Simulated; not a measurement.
# Which axis? Three views of Ca₃SbN

Ca₃SbN (space group P4mm, No. 99), with a = 4.595 Å and c = 7.601 Å. The picture shows the structure after relaxing cell and atoms with PBEsol.

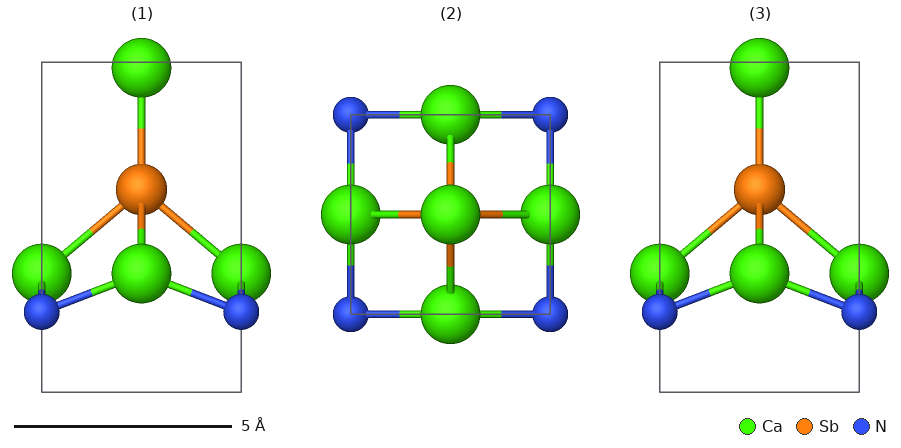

**Which panel looks down c?** Panel (2). Down c the outline of a tetragonal cell is a square, 4.60 Å on a side. The other two show rectangles of 4.60 by 7.60 Å.

Atoms that lie behind one another merge in such a view: the 10 balls drawn show at 7 places down a, 7 places down b and 9 places down c.

Cost of the run (cell relaxation, PBEsol, Ca3SbN, 5 atoms, k-mesh 6×6×6, cutoff 420 eV): 2.7 min of wall time on 4 threads of Arm Neoverse V1, shared host.
